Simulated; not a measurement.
# Phonon dispersion of SrCl₂

SrCl₂ (space group Fm3̄m, No. 225), with a = 7.041 Å. The phonons were computed with PBE from force constants that density-functional perturbation theory gave on 2 × 2 × 2 wavevectors, at the computed lattice constants.

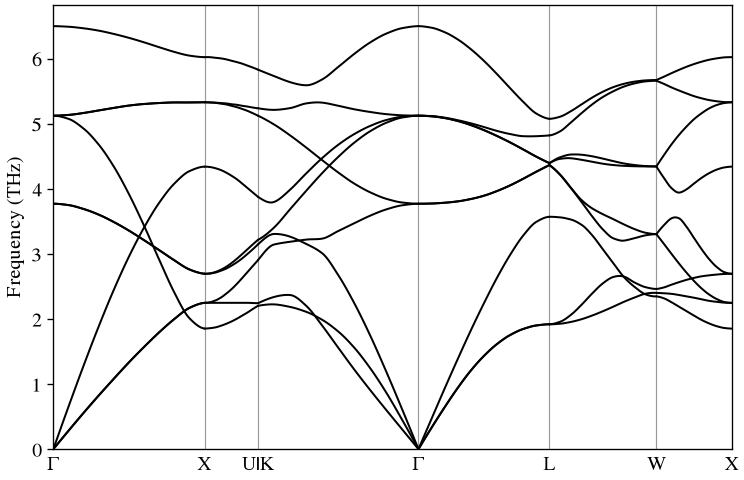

## Exercises

1. How many atoms does the primitive cell hold, judging by the number of branches?
2. Which of the acoustic branches coincide along a line from Γ?
3. What is the highest frequency on the path, in THz and in cm⁻¹?
4. What do the slopes of the acoustic branches at Γ tell?

## Answers

1. Three: there are 9 branches, three for each atom.
2. Along Γ–L, for example, the two lowest branches coincide: they are the transverse acoustic pair, which reaches 1.92 THz at L.
3. 6.50 THz, which is 217 cm⁻¹.
4. The slopes of the acoustic branches next to Γ give speeds of sound towards X of 2.0 km/s for the two transverse waves and 4.6 km/s for the longitudinal one.

Close to Γ the long-range electric field of the longitudinal optical vibrations matters: towards X the highest mode starts at 6.50 THz, while without that field no zone-centre mode would lie above 5.12 THz.

Cost of the run (DFPT phonons, PBE, SrCl2, 3 atoms, k-mesh 6×6×6, cutoff 420 eV, q-mesh 2×2×2): 20 s of wall time on 4 threads of Arm Neoverse V1, shared host.
